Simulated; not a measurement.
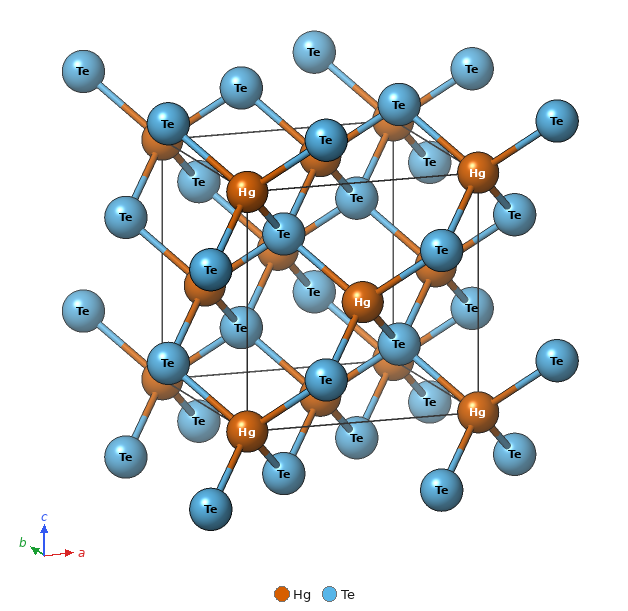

Shown here is a ball-and-stick view of the crystal, taken slightly off an axis. Thin lines show the conventional unit cell, with boundary atoms drawn in all their periodic places. Some neighbours outside the box are added.

Give a description of the structure.

The formula is HgTe. Its lattice is face-centred cubic, its space group F-43m (No. 216). Its structure type: zinc blende (sphalerite type). Counting shared atoms by their share gives 4 Hg, 4 Te, or 8 atoms. About every Hg there are four Te in a tetrahedral arrangement. The coordination shell of Te holds four Hg in a tetrahedral arrangement. The bonds build a three-dimensional framework.

The structure was taken from a structure listed in the Materials Project. Earlier steps of the study may have refined or changed the cell and positions. It was run through an electronic-structure code as a DFT input.

The PBE single point behind this (2 atoms in its input) took 1.2 s on one thread of Intel Xeon Platinum 8488C (Sapphire Rapids). The host was shared, and the program was a development build.
